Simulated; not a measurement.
# Electron–phonon coupling of Lu on finer and finer meshes

Lu in the hexagonal space group P6₃/mmc, a = 3.505 Å and c = 5.463 Å. Computed with PBE. λ is the coupling constant of electrons and phonons, and the mesh of the coupling is the one on which the scattering of electrons was summed.

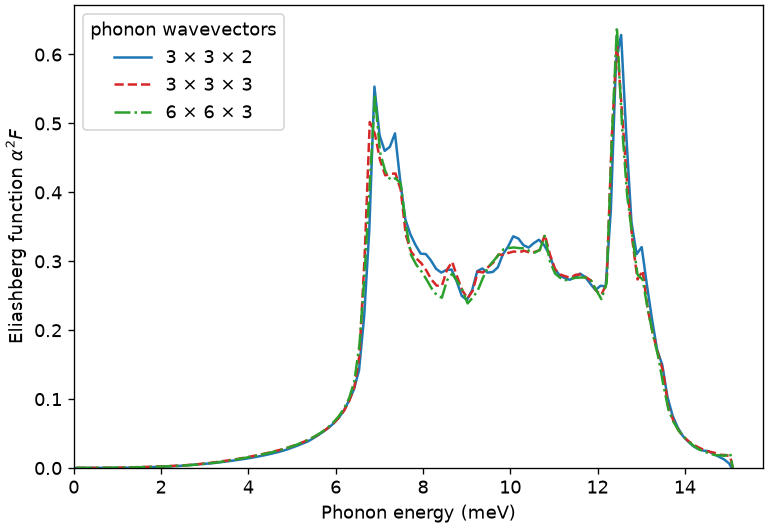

```
phonon wavevectors     k-points  mesh of the coupling      λ  mean resistivity at 300 K (μΩ cm)
         3 × 3 × 2    9 × 9 × 6           18 × 18 × 8  0.534                               48.6
         3 × 3 × 3  18 × 18 × 9          24 × 24 × 16  0.529                               47.2
         6 × 6 × 3  18 × 18 × 9          36 × 36 × 20  0.523                               46.4
```

From the coarsest to the finest set of meshes λ goes from 0.534 to 0.523; the last step changes it by 1.2 %. The table tells which of the meshes change from run to run. How far the last value still is from that of endlessly fine meshes can't be read off these runs.

What the underlying runs cost (DFPT phonons and electron-phonon coupling, PBE, Lu, 2 atoms, cutoff 420 eV), all on 1 × NVIDIA GB200 (shared by up to 2 runs) with 16 threads of Arm Neoverse V2, shared host:

| k-mesh | q-mesh | dense mesh | wall time |
| --- | --- | --- | --- |
| 9×9×6 | 3×3×2 | 18×18×8 | 45 s |
| 18×18×9 | 3×3×3 | 24×24×16 | 98 s |
| 18×18×9 | 6×6×3 | 36×36×20 | 5.6 min |
